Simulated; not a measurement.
# NbC: vibrational heat capacity

Niobocarbide (NbC, space group Fm3̄m, No. 225); a = 4.485 Å. The phonons behind the curve were computed with PBE by linear response on a 4 × 4 × 4 mesh of wavevectors (a plane-wave cutoff of 420 eV and 16 × 16 × 16 k-points), at the computed lattice constants.

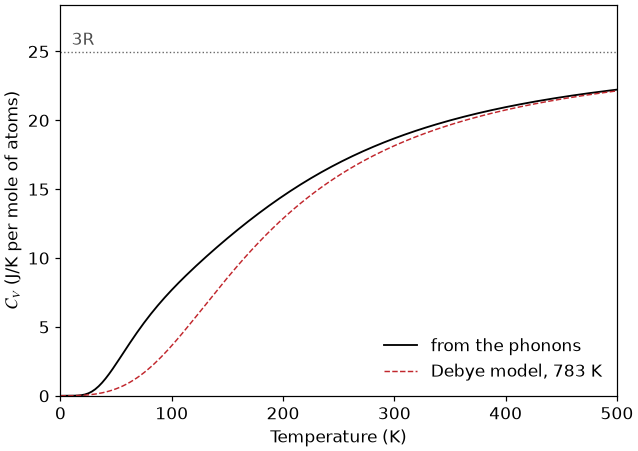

At 300 K the heat capacity is 18.7 J/K per mole of atoms, 75 % of the classical 3R = 24.9. It passes half of the classical value at 166 K. The highest phonon frequency is 635 cm⁻¹, which corresponds to 914 K: far below that temperature the stiffest modes are hardly excited. The dashed line is a Debye model with 783 K, taken from the second moment of the spectrum. It departs most near 97 K, where it is 4.1 J/K lower than the sum over the computed modes. All of this is harmonic, at constant volume.

Cost of the run (DFPT phonons, PBE, NbC, 2 atoms, k-mesh 16×16×16, cutoff 420 eV, q-mesh 4×4×4): 2.2 min of wall time on 4 threads of Intel Xeon 6975P-C (Granite Rapids), shared host.
